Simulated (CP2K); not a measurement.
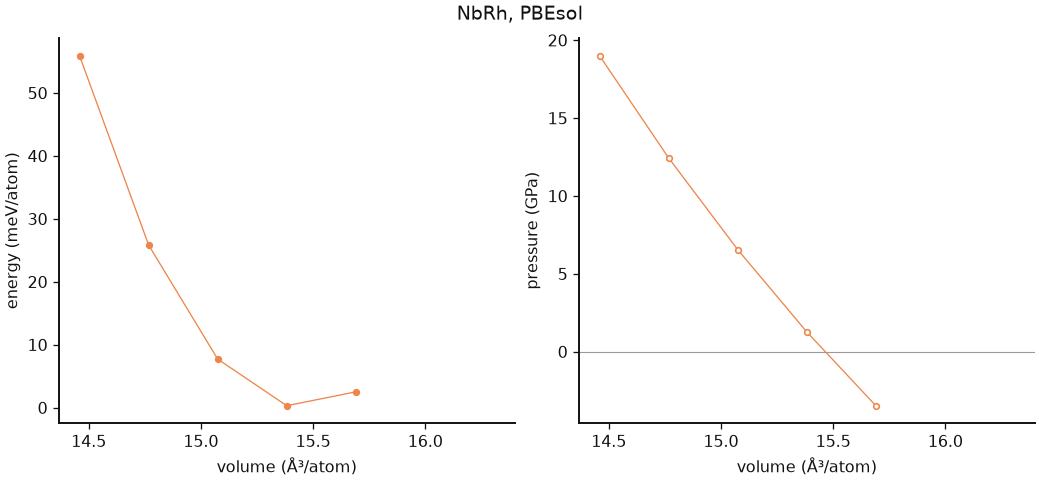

The figure shows the energy and pressure against volume for NbRh, space group P4/mmm (No. 123).

Cell as given: a = 2.842 Å, b = 2.842 Å, c = 3.809 Å, α = 90.00°, β = 90.00°, γ = 90.00°; 2 atoms.

Calculation (CP2K 2026.2): DFT in Gaussian orbitals with a plane-wave density, no spin polarisation; energies at scaled volumes of the given cell, shape and fractions fixed, counted from the fit's minimum, third-order Birch-Murnaghan fit. Level: PBEsol.

- k mesh: 9×9×7
- occupations: Fermi–Dirac
- smearing width: 0.05 eV
- potentials: GTH PBE with UZH TZVP basis
- density cutoff: 6123 eV
- program settings: ngrids 4, basis sets Rh TZVP-MOLOPT-PBE-GTH-q17, basis sets Nb TZVP-MOLOPT-PBE-GTH-q13, cutoff ry 450 Ry, rel cutoff ry 60 Ry

The points at volume 16.00 Å³/atom and 16.31 Å³/atom are left out of the plot. What values does the calculation give there?

```json
{"volume (Å³/atom)": "16.00", "energy (meV/atom)": "13.33", "pressure (GPa)": "-7.72"}
{"volume (Å³/atom)": "16.31", "energy (meV/atom)": "31.88", "pressure (GPa)": "-11.53"}
```

Caveats: shape and atomic fractions are frozen while scaling, which makes layered, chain and framework solids too stiff.

Time and hardware: the PBEsol equation of state behind this (2 atoms in its input) took 11 min (wall time) on one thread of Arm Neoverse V2. The host was shared with other jobs.
